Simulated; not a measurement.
# O on a Si(100) slab cut from the P6_3/mmc phase: a line through an energy map

Aim: follow the energy of O on a Si(100) slab cut from the P6_3/mmc phase (8 atoms of substrate and one adsorbate in a 1 × 1 cell) along one coordinate, position of O9 along the second surface vector, from above Si7, with the other held at position of O9 along the first surface vector, from above Si7 = 0.500.

Program: an electronic-structure code. Level of theory: DFT PBE+D3(BJ), scalar-relativistic, plane waves, PAW. These are calculated values, not measurements.

### 1 Starting point

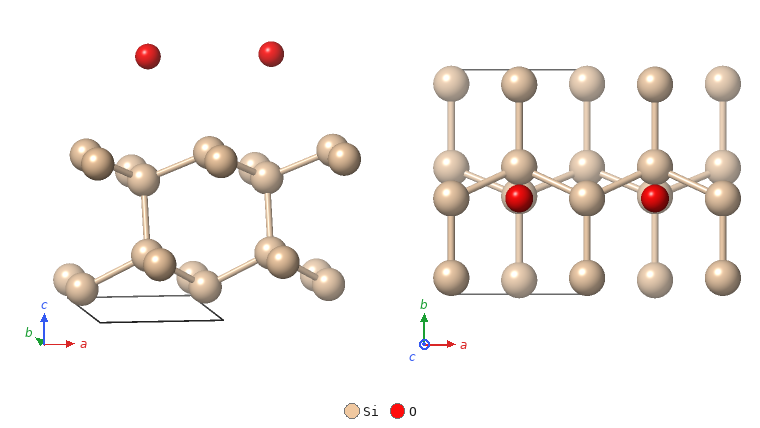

The starting structure, seen from the side (left, normal up) and from above (right) (silicon light orange, oxygen red; 2×1 surface cells, with atoms on the cell's edges repeated; the outline under the slab is one cell, and the vacuum is left out).

Coordinates:

```xyz
9
Lattice="3.8155 0.0000 0.0000 0.0000 6.3129 0.0000 0.0000 0.0000 21.2319" Properties=species:S:1:pos:R:3 pbc="T T T"
Si    0.0000    5.9146    4.0000
Si    0.0000    3.5548    4.0000
Si    1.9078    2.7581    5.1014
Si    1.9078    0.3983    5.1014
Si    1.9078    5.8917    7.3178
Si    1.9078    3.5778    7.3178
Si    0.0000    2.6933    8.2319
Si    0.0000    0.4632    8.2319
O     1.9078    2.6933   11.2319
```

This is the geometry of the first run shown, built on a cell relaxed beforehand with the same method.

### 2 Plan of the line

Atoms count from 1 in the order of the input.

O is moved over the surface cell at a fixed height above a rigid substrate; the origin of the map has the adsorbate above Si7; the height is held at 3.00 Å.

The axes are (1) position of O9 along the first surface vector, from above Si7: 6 values from 0.000 to 0.833, periodic; (2) position of O9 along the second surface vector, from above Si7: 6 values from 0.000 to 0.833, periodic.

Nothing else is relaxed. Points are written as (first, second).

The two vectors of the plane (Å): (3.816, 0.000, 0.000); (0.000, 6.313, 0.000).

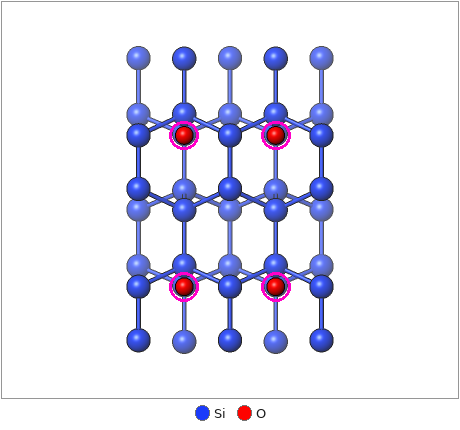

The geometry at (3/6, 0/6) of the map's two axes. Rings mark the moved atoms.

### 3 Point (3/6, 0/6) of the map's two axes

The cell repeats along c, and a dipole correction in the vacuum removes the field between the copies.

Input file input.yaml:

```yaml
crystal:
  lattice:
    - [3.8155170162, 0.0, 0.0]
    - [0.0, 6.3129357571, 0.0]
    - [0.0, 0.0, 21.2318711493]
  atoms:
    - { symbol: Si, position: [0.0, 0.9369021391, 0.188396019] }
    - { symbol: Si, position: [0.0, 0.5630978609, 0.188396019] }
    - { symbol: Si, position: [0.5, 0.4369021391, 0.240272977] }
    - { symbol: Si, position: [0.5, 0.0630978609, 0.240272977] }
    - { symbol: Si, position: [0.5, 0.9332664458, 0.3446595289] }
    - { symbol: Si, position: [0.5, 0.5667335542, 0.3446595289] }
    - { symbol: Si, position: [0.0, 0.4266292824, 0.3877129383] }
    - { symbol: Si, position: [0.0, 0.0733707176, 0.3877129383] }
    - { symbol: O, position: [0.5, 0.4266292824, 0.5290099526], spin: 2.0 }
basis:
  ecutwfc: 420
kpoints:
  mp_grid: { grid: [7, 4, 1] }
hamiltonian:
  xc: pbe
  pseudopotentials: { kind: paw, paw: { folder: soft_1 } }
  dispersion: d3bj
scf:
  occupations: { method: gaussian, width: 0.05 }
output:
  forces: true
  eigenvalues: true
  populations: true
magnetization:
  spin_polarized: true
efield:
  axis: 3
  dipole_correction: true
  ramp_width: 0.04
```

Launch:

```
dft run input.yaml --threads 1 --pin off --max-ram 3072MiB --backend cpu --events-out ev --progress --plain --runs-dir out
```

Output:

```text
Warning: RAYON_NUM_THREADS=1 ignored (pool sized by the plan → 1); use --threads N
Engine: dft, x86_64-unknown-linux-gnu
Pseudopotentials: kind: paw
Pseudopotential: Si, paw, valence charge 4, recommended cutoff 420 eV (normal), <dir>
Pseudopotential: O, paw, valence charge 6, recommended cutoff 420 eV (normal), <dir>
Functional definition: PBE
  parameter kappa = 0.804
  parameter beta = 0.06672455060314922
  exchange = pbe_x(kappa = kappa, mu = beta*pi^2/3)
  correlation = pbe_c(beta = beta)
Crystal: 9 atoms, lattice volume = 511.414 Å³
Basis set: ecut = 420 eV, 10035 PW (Γ), exchange–correlation on 54×90×288 points (8 copies of the dense FFT grid, shifted against one another)
Bands: 29, of which v1, the nominal top of the filled ones, is band 19 counted from 1 (18 counted from 0)
Symmetry: 2 space group operations
k-points: 12 of 28 (time reversal used)
Non-local potential: Si, projectors of the file, l = 0: 2, l = 1: 2, l = 2: 1
Non-local potential: O, projectors of the file, l = 0: 2, l = 1: 2, l = 2: 1
PAW form: soft (Blöchl's): semilocal exchange-correlation on the pseudo side does not see the compensation charge
PAW one-centre angular grid: Si, 110 points (default); XC on 64 Gauss nodes
PAW one-centre angular grid: O, 110 points (default); XC on 64 Gauss nodes
Starting moments: Σ|m| = 2 μB on 1 of 9 sites
Initial wavefunctions: pseudopotential atomic-orbital guess
Functional: x = pbe(κ = 0.804, μ = 0.2195149727645171), c = pbe(β = 0.06672455060314922)
SCF iter   1: F=—  HF=-5649.114099 eV  |F-HF|=—  |Δ(HF+E_count)|=         —  Δρ=5.17e-2 (↑1.37e-2 ↓5.17e-2)  dr2=4.98e1  dr2_m=2.74e0  M=0.130 μB ∫|m|=0.435 μB  β_m=0.30  ethr=3.10e-3  p=-0.000 e·Å  D=-2.48e-8 V/Å  ΔV_dip=0.00 eV  dr2_dipole=1.87e1  V_vac-E_F(+/−)=6.91/6.91 eV  ⟨swp⟩=12.8  Hψ=5549  notcnv=0  defer=8
efield: sawtooth ramp at fractional position 0.8387 (placed from the atoms, in the widest stretch of the axis that holds none; the zero of the levels goes with the place), width 0.0400; the density the first Hamiltonian is built on has a dipole p = -0.000 e·Å; the dipole correction subtracts the counter field D = -2.48e-8 V/Å, which shifts the + side's vacuum level by +0.00 eV against the − side's; the planar-averaged density in the ramp window peaks in size at 6.0e-8 e/Å³
preconditioner: auto → LDOS  [metal: Δε(μ)=0.041 eV  Ē_g=7.281 eV  σ=0.050 eV  W_gap=0.44  n_scr=38 (ndim 8)  ℏωp=9.9 eV  f_vac=0.538  D(μ)=5.06/eV (n_scr^D=22)]
spin=Collinear: LDOS preconditioning applied to the charge; magnetization (m = ρ↑ − ρ↓) channel mixes plain (no charge-response kernel on spin).
SCF iter   2: F=—  HF=-5647.207982 eV  |F-HF|=—  |Δ(HF+E_count)|=    1.91e0  Δρ=1.67e-2 (↑1.13e-2 ↓1.67e-2)  dr2=3.22e0  dr2_m=1.78e-1  M=1.473 μB ∫|m|=1.611 μB  β_m=1.00  ethr=3.10e-3  p=-0.179 e·Å  D=-6.32e-2 V/Å  ΔV_dip=1.34 eV  dr2_dipole=5.53e-1  V_vac-E_F(+/−)=7.36/6.02 eV  ⟨swp⟩=2.1  Hψ=1292  notcnv=0  defer=62  κ⁻¹=1.0e0(r=1)
SCF iter   3: F=—  HF=-5646.976188 eV  |F-HF|=—  |Δ(HF+E_count)|=   2.32e-1  Δρ=1.50e-2 (↑8.56e-3 ↓1.50e-2)  dr2=2.04e0  dr2_m=2.38e-1  M=1.956 μB ∫|m|=2.095 μB  β_m=1.00  ethr=3.10e-3  p=-0.269 e·Å  D=-9.52e-2 V/Å  ΔV_dip=2.02 eV  dr2_dipole=2.12e-1  V_vac-E_F(+/−)=7.36/5.34 eV  ⟨swp⟩=2.2  Hψ=1411  notcnv=0  defer=78  κ⁻¹=5.7e-3(r=2)
SCF iter   4: F=—  HF=-5646.814941 eV  |F-HF|=—  |Δ(HF+E_count)|=   1.61e-1  Δρ=5.92e-3 (↑3.68e-3 ↓5.92e-3)  dr2=1.37e0  dr2_m=9.18e-3  M=2.037 μB ∫|m|=2.186 μB  β_m=1.00  ethr=3.10e-3  p=-0.294 e·Å  D=-1.04e-1 V/Å  ΔV_dip=2.21 eV  dr2_dipole=4.73e-1  V_vac-E_F(+/−)=7.03/4.82 eV  ⟨swp⟩=2.6  Hψ=1223  notcnv=0  defer=78  κ⁻¹=1.0e-3(r=3)
SCF iter   5: F=—  HF=-5646.795799 eV  |F-HF|=—  |Δ(HF+E_count)|=   1.91e-2  Δρ=3.35e-3 (↑3.35e-3 ↓2.18e-3)  dr2=3.15e-1  dr2_m=1.22e-2  M=1.927 μB ∫|m|=2.063 μB  β_m=1.20  ethr=3.10e-3  p=-0.272 e·Å  D=-9.63e-2 V/Å  ΔV_dip=2.05 eV  dr2_dipole=1.05e-1  V_vac-E_F(+/−)=6.83/4.78 eV  ⟨swp⟩=1.5  Hψ=833  notcnv=0  defer=78
Mixer restart at iter 5: flushing history
spin-set hold released at iteration 5 (site moments contracting): the magnetisation degrees of freedom join the quasi-Newton model from the next iteration; the mixer history was flushed
SCF iter   6: F=—  HF=-5646.850548 eV  |F-HF|=—  |Δ(HF+E_count)|=   5.47e-2  Δρ=2.35e-3 (↑1.66e-3 ↓2.35e-3)  dr2=5.56e-2  dr2_m=9.27e-3  M=1.824 μB ∫|m|=1.946 μB  β_m=0.59  ethr=8.29e-4  p=-0.272 e·Å  D=-9.61e-2 V/Å  ΔV_dip=2.04 eV  dr2_dipole=3.43e-3  V_vac-E_F(+/−)=6.82/4.78 eV  ⟨swp⟩=1.5  Hψ=705  notcnv=0  defer=83
density mixer auto → msr1: a metal under ldos (density of states about μ 0.91 of a free-electron gas's, 38 screened modes)
SCF iter   7: F=—  HF=-5646.889487 eV  |F-HF|=—  |Δ(HF+E_count)|=   3.89e-2  Δρ=3.20e-3 (↑5.44e-4 ↓3.20e-3)  dr2=1.19e-1  dr2_m=1.12e-2  M=1.707 μB ∫|m|=1.843 μB  β_m=0.80  ethr=1.46e-4  p=-0.280 e·Å  D=-9.90e-2 V/Å  ΔV_dip=2.10 eV  dr2_dipole=2.51e-2  V_vac-E_F(+/−)=6.87/4.77 eV  ⟨swp⟩=2.0  Hψ=1155  notcnv=0  defer=95
SCF iter   8: F=—  HF=-5646.889027 eV  |F-HF|=—  |Δ(HF+E_count)|=   4.60e-4  Δρ=2.27e-3 (↑5.37e-4 ↓2.27e-3)  dr2=1.07e-1  dr2_m=4.21e-3  M=1.656 μB ∫|m|=1.826 μB  β_m=0.90  ethr=1.46e-4  p=-0.295 e·Å  D=-1.04e-1 V/Å  ΔV_dip=2.22 eV  dr2_dipole=3.15e-2  V_vac-E_F(+/−)=6.95/4.73 eV  ⟨swp⟩=2.0  Hψ=1022  notcnv=0  defer=91
SCF iter   9: F=—  HF=-5646.888205 eV  |F-HF|=—  |Δ(HF+E_count)|=   8.22e-4  Δρ=1.55e-3 (↑5.59e-4 ↓1.55e-3)  dr2=1.84e-2  dr2_m=4.69e-3  M=1.784 μB ∫|m|=1.929 μB  β_m=0.84  ethr=1.46e-4  p=-0.309 e·Å  D=-1.09e-1 V/Å  ΔV_dip=2.32 eV  dr2_dipole=6.87e-3  V_vac-E_F(+/−)=7.00/4.68 eV  ⟨swp⟩=1.3  Hψ=652  notcnv=0  defer=91
[... 18 lines left out ...]
SCF iter  28: F=-5646.894156 eV  HF=-5646.894154 eV  |F-HF|=1.97e-6  |Δ(HF+E_count)|=   1.09e-5  Δρ=1.05e-4 (↑4.19e-5 ↓1.05e-4)  dr2=4.28e-5  dr2_m=1.71e-5  M=1.598 μB ∫|m|=2.014 μB  β_m=0.94  ethr=1.78e-7  p=-0.297 e·Å  D=-1.05e-1 V/Å  ΔV_dip=2.23 eV  dr2_dipole=5.61e-7  V_vac-E_F(+/−)=6.92/4.69 eV  ⟨swp⟩=2.6  Hψ=1170  notcnv=0  defer=88
SCF iter  29: F=-5646.894165 eV  HF=-5646.894175 eV  |F-HF|=9.75e-6  |Δ(HF+E_count)|=   2.11e-5  Δρ=6.99e-5 (↑3.06e-5 ↓6.99e-5)  dr2=2.87e-5  dr2_m=7.63e-6  M=1.599 μB ∫|m|=2.014 μB  β_m=0.97  ethr=1.13e-7  p=-0.296 e·Å  D=-1.05e-1 V/Å  ΔV_dip=2.23 eV  dr2_dipole=4.95e-6  V_vac-E_F(+/−)=6.92/4.70 eV  ⟨swp⟩=2.5  Hψ=1149  notcnv=0  defer=88
SCF iter  30: F=-5646.894195 eV  HF=-5646.894203 eV  |F-HF|=8.07e-6  |Δ(HF+E_count)|=   2.80e-5  Δρ=5.83e-5 (↑2.39e-5 ↓5.83e-5)  dr2=2.42e-5  dr2_m=4.25e-6  M=1.608 μB ∫|m|=2.007 μB  β_m=0.74  ethr=7.56e-8  p=-0.296 e·Å  D=-1.05e-1 V/Å  ΔV_dip=2.23 eV  dr2_dipole=2.56e-7  V_vac-E_F(+/−)=6.92/4.70 eV  ⟨swp⟩=2.0  Hψ=1073  notcnv=0  defer=88
SCF iter  31: F=-5646.894198 eV  HF=-5646.894205 eV  |F-HF|=6.35e-6  |Δ(HF+E_count)|=   1.77e-6  Δρ=3.42e-5 (↑1.42e-5 ↓3.42e-5)  dr2=8.63e-6  dr2_m=2.18e-6  M=1.607 μB ∫|m|=2.008 μB  β_m=0.87  ethr=6.37e-8  p=-0.296 e·Å  D=-1.05e-1 V/Å  ΔV_dip=2.23 eV  dr2_dipole=2.75e-6  V_vac-E_F(+/−)=6.92/4.70 eV  ⟨swp⟩=2.2  Hψ=1088  notcnv=0  defer=88
SCF iter  32: F=-5646.894206 eV  HF=-5646.894207 eV  |F-HF|=5.90e-7  |Δ(HF+E_count)|=   2.21e-6  Δρ=1.53e-5 (↑1.23e-5 ↓1.53e-5)  dr2=1.98e-6  dr2_m=7.34e-7  M=1.607 μB ∫|m|=2.007 μB  β_m=0.94  ethr=2.27e-8  p=-0.296 e·Å  D=-1.05e-1 V/Å  ΔV_dip=2.22 eV  dr2_dipole=6.87e-7  V_vac-E_F(+/−)=6.92/4.70 eV  ⟨swp⟩=1.5  Hψ=773  notcnv=0  defer=88
SCF iter  33: F=-5646.894212 eV  HF=-5646.894212 eV  |F-HF|=3.74e-7  |Δ(HF+E_count)|=   4.86e-6  Δρ=1.19e-5 (↑9.68e-6 ↓1.19e-5)  dr2=7.15e-7  dr2_m=4.84e-7  M=1.608 μB ∫|m|=2.003 μB  β_m=0.97  ethr=5.20e-9  p=-0.296 e·Å  D=-1.05e-1 V/Å  ΔV_dip=2.22 eV  dr2_dipole=1.96e-7  V_vac-E_F(+/−)=6.92/4.70 eV  ⟨swp⟩=3.2  Hψ=1306  notcnv=0  defer=88
SCF iter  34: F=-5646.894214 eV  HF=-5646.894217 eV  |F-HF|=2.93e-6  |Δ(HF+E_count)|=   4.94e-6  Δρ=1.45e-5 (↑7.86e-6 ↓1.45e-5)  dr2=3.55e-6  dr2_m=3.30e-7  M=1.609 μB ∫|m|=1.999 μB  β_m=0.82  ethr=1.88e-9  p=-0.296 e·Å  D=-1.05e-1 V/Å  ΔV_dip=2.22 eV  dr2_dipole=4.86e-7  V_vac-E_F(+/−)=6.92/4.70 eV  ⟨swp⟩=3.2  Hψ=1554  notcnv=0  defer=88  recentre
SCF iter  35: F=-5646.894217 eV  HF=-5646.894218 eV  |F-HF|=5.43e-7  |Δ(HF+E_count)|=   1.12e-6  Δρ=8.93e-6 (↑5.69e-6 ↓8.93e-6)  dr2=9.54e-7  dr2_m=1.79e-7  M=1.610 μB ∫|m|=1.997 μB  β_m=0.77  ethr=1.88e-9  p=-0.296 e·Å  D=-1.05e-1 V/Å  ΔV_dip=2.22 eV  dr2_dipole=1.47e-7  V_vac-E_F(+/−)=6.92/4.70 eV  ⟨swp⟩=3.1  Hψ=1460  notcnv=0  defer=88
SCF iter  36: F=-5646.894220 eV  HF=-5646.894220 eV  |F-HF|=1.09e-7  |Δ(HF+E_count)|=   1.86e-6  Δρ=2.48e-6 (↑1.84e-6 ↓2.48e-6)  dr2=2.67e-8  dr2_m=1.82e-8  M=1.611 μB ∫|m|=1.992 μB  β_m=0.88  ethr=2.63e-10  p=-0.296 e·Å  D=-1.05e-1 V/Å  ΔV_dip=2.22 eV  dr2_dipole=7.87e-11  V_vac-E_F(+/−)=6.92/4.70 eV  ⟨swp⟩=16.1  Hψ=5734  notcnv=0
SCF iter  37: F=-5646.894220 eV  HF=-5646.894220 eV  |F-HF|=2.47e-8  |Δ(HF+E_count)|=   1.94e-7  Δρ=1.15e-6 (↑1.09e-6 ↓1.15e-6)  dr2=9.03e-9  dr2_m=5.16e-9  M=1.611 μB ∫|m|=1.991 μB  ethr=7.03e-11  p=-0.296 e·Å  D=-1.05e-1 V/Å  ΔV_dip=2.22 eV  dr2_dipole=1.24e-10  V_vac-E_F(+/−)=6.92/4.70 eV  ⟨swp⟩=6.5  Hψ=3154  notcnv=0
SCF 1 converged in 37 iterations: F = -5646.894220 eV  dr2 = 9.03e-9
at 2 of the mixer's solves, the last at iteration 21, it left a direction of its history that read negative out of its fit and stepped the other way along it
SCF converged after 37 iterations
Magnetization: 1.6110 μB (19.8055 up, 18.1945 down)
Absolute magnetization: 1.9915 μB (∫|ρ↑−ρ↓|, with the PAW one-centre terms)
Spin contamination: 0.2132 ħ² per cell (⟨S²⟩ above its minimum at these occupations)
Per-site moments (μB) at R_I (Å): [(0.004467556431365743, 0.9662894392582477), (-0.036009507036528256, 0.9662894392582477), (-0.005279793707918169, 0.9662894392582477), (-0.001694365056787863, 0.9662894392582477), (-0.0006683178360292203, 0.9458234923736633), (-0.005420395550588898, 0.9458234923736633), (-0.0018123445416622635, 0.9199156829064458), (-0.0013200717556159632, 0.9199156829064458), (1.7371449318199006, 1.4665255399194372)]
Free energy (F): -5646.894220 eV
Harris-Foulkes:  -5646.894220 eV  (|F-HF|=2.47e-8)
Internal energy: -5646.889580 eV  (E = F + TS)
E sigma→0 (E₀):  -5646.891900 eV
Entropy (-TS):   -0.004640 eV (-0.516 meV/atom)
Fermi energy:    -1.900683 eV
Dipole field:    D = -0.104723 V/Å  (p = -0.295973 e·Å, saw-weighted, corrected)
Work function:   Φ+ = 6.9208 eV   Φ− = 4.6974 eV
Levels:          The Fermi level and band energies are counted from a zero that moves with the ramp; work functions are not
--- Per-component energies (eV) ---
  E_band       = -268.131608
  E_kinetic    = 477.715441
  E_local      = -7794.675977  (includes V_loc(G=0)·N_el)
  E_nonlocal   = 236.550004
  E_hartree    = 3665.149778
  E_xc         = -515.408631
  E_vxc        = -462.285492  (∫ρ·V_xc dr)
  E_paw        = -4252.786878  (= ΣΔE_a)
  E_vpaw       = -53.172189  (= ΣTr[D̂ρ^β])
  E_aug_tail   = 0.001016  (compensation charges beyond the density's cutoff)
  E_efield     = 0.015498  (sawtooth field / dipole correction)
  E_vefield    = -2.566719  (∫n·V_field dr)
  E_ewald      = 2538.700592
  E_disp       = -2.150423  (pairwise vdW)
  E_smearing   = -0.004640  (= −TS)
  E_closure    = -0.000000  (closes the sum)
  Σ components = -5646.894220   (vs F -5646.894220, Δ=0.00e0)
--- Forces (eV/Å), atoms counted from 1 ---
  atom   1  Si     0.00000000    -0.74092011     0.61500740
  atom   2  Si     0.00000000     0.73176103     0.57340980
  atom   3  Si     0.00000000    -0.00998296    -0.57706772
  atom   4  Si     0.00000000     0.02357949    -0.62953352
  atom   5  Si     0.00000000     0.01737785     0.06928777
  atom   6  Si     0.00000000     0.01531806     0.06949653
  atom   7  Si     0.00000000     0.03940629     0.32935941
  atom   8  Si     0.00000000    -0.07369927     0.02367972
  atom   9  O      0.00000000    -0.00283388    -0.47365967
  max |Σ_I F_I| component: 2.03e-5 eV/Å
--- Band table (eV; the first three rows and the last of 24) ---
  k-point 0 ↑: bands = ["-19.6078", "-13.5818", "-12.2622", "-11.2137", "-9.8145", "-9.1624", "-8.7509", "-6.1894", "-5.7068", "-5.4617", "-4.8297", "-4.5749", "-4.3563", "-3.6845", "-3.5892", "-3.0870", "-2.9540", "-2.7384", "-2.0233", "-1.7238", "-1.5276", "-0.6695", "-0.1874", "0.3395", "1.1638", "1.1709", "1.2047", "1.3432", "1.5378"]
  k-point 1 ↑: bands = ["-19.6078", "-13.3795", "-12.0683", "-11.8817", "-10.6052", "-8.3448", "-7.8419", "-6.3741", "-5.6148", "-5.4570", "-4.8267", "-4.4119", "-4.0515", "-3.9226", "-3.5967", "-3.4304", "-3.3092", "-2.9045", "-2.3682", "-1.9818", "-1.4620", "-0.5113", "-0.2493", "-0.1520", "0.4918", "1.0297", "1.2943", "1.6704", "2.0624"]
  k-point 2 ↑: bands = ["-19.6078", "-12.8260", "-12.7446", "-11.5435", "-11.4395", "-7.4808", "-7.3654", "-5.9560", "-5.9299", "-5.4506", "-4.8250", "-4.2678", "-4.2115", "-3.9837", "-3.9036", "-3.7386", "-2.9985", "-2.9531", "-2.9391", "-2.7605", "-1.0974", "-0.7379", "-0.0151", "0.1442", "0.3334", "0.6039", "1.2494", "1.3670", "2.5713"]
  k-point 11 ↓: bands = ["-16.5438", "-11.4133", "-11.3633", "-10.5981", "-10.2194", "-8.9449", "-8.9337", "-8.2110", "-8.2029", "-4.9482", "-4.8513", "-4.3768", "-4.3501", "-4.0583", "-3.9772", "-2.8300", "-2.4434", "-2.4192", "-2.1297", "-1.6412", "-1.4144", "-1.3759", "-0.1331", "-0.0438", "0.4357", "0.5475", "1.4140", "1.5347", "2.8062"]
--- Löwdin populations: 9 sites ---
  site symbol       q [e]    m [muB]
     0     Si      3.9757     0.0209
     1     Si      3.9828    -0.1154
     2     Si      3.9284    -0.0064
     3     Si      3.9273    -0.0065
     4     Si      3.9211    -0.0022
     5     Si      3.9164    -0.0102
     6     Si      3.8404    -0.0285
     7     Si      3.8967    -0.0081
     8      O      6.1797     1.7720
  spilling = 0.011361 (of n_electrons = 38.000000)
```

Wall time 50 s (1 thread of Intel Xeon 6975P-C (Granite Rapids), shared host); peak memory 0.76 GiB.

From the log: work function 6.92 eV (top face), 4.70 eV (bottom face); dipole along +c -0.296 e·Å per cell.

(Part 1 of 4 ends here.)
